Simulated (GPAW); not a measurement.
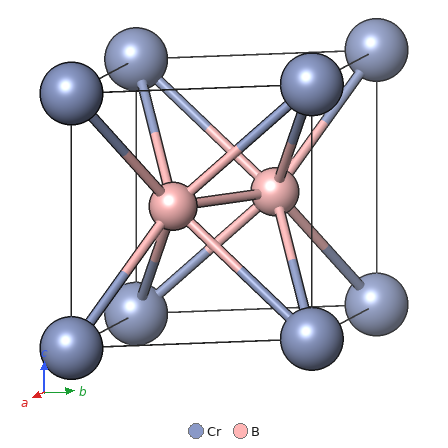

System: CrB₂, space group P6/mmm (No. 191). The picture shows the conventional cell.

Structure:
```yaml
crystal:
  lattice:
    - [2.97000, 0.00000, 0.00000]
    - [-1.48500, 2.57210, 0.00000]
    - [0.00000, 0.00000, 3.07000]
  atoms:
    - { symbol: Cr, position: [0.00000, 0.00000, 0.00000] }
    - { symbol: B, position: [0.66667, 0.33333, 0.50000] }
    - { symbol: B, position: [0.33333, 0.66667, 0.50000] }
```

Computed with GPAW 26.7.0: PAW DFT in plane waves, on a grid or in atomic orbitals, collinear spins; energies at scaled volumes of the given cell, shape and fractions fixed, counted from the fit's minimum, third-order Birch-Murnaghan fit. Level: vdW-DF2, collinear spin.

- k mesh: 6×6×5
- occupations: Fermi–Dirac
- smearing width: 0.05 eV
- potentials: GPAW PAW data sets (gpaw data 1.2.1)
- wave cutoff: 800 eV
- program settings: basis pw

Predict the energy against volume. The volume takes the values 7.3483, 7.5047, 7.6610, 7.8174, 7.9737, 8.1301, 8.2864 Å³/atom.

A third-order Birch–Murnaghan fit gives V0 = 8.04 Å³/atom, B0 = 246 GPa and B′ = 4.0. The energy is 53.00 meV/atom at volume 7.3483 Å³/atom and 5.53 meV/atom at 8.2864 Å³/atom; the lowest computed point is at volume 7.9737 Å³/atom (0.41 meV/atom).

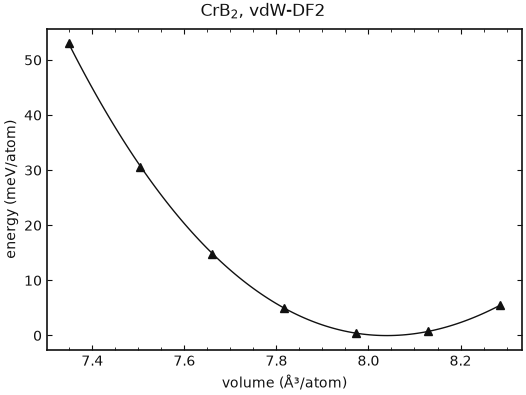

Keep in mind: coarse k mesh; shape and atomic fractions are frozen while scaling, which makes layered, chain and framework solids too stiff.

Timing: the vdW-DF2 equation of state behind this (3 atoms in its input) took 2.1 min (wall time) on one thread of Arm Neoverse V2. The host was shared, so the time is rough.
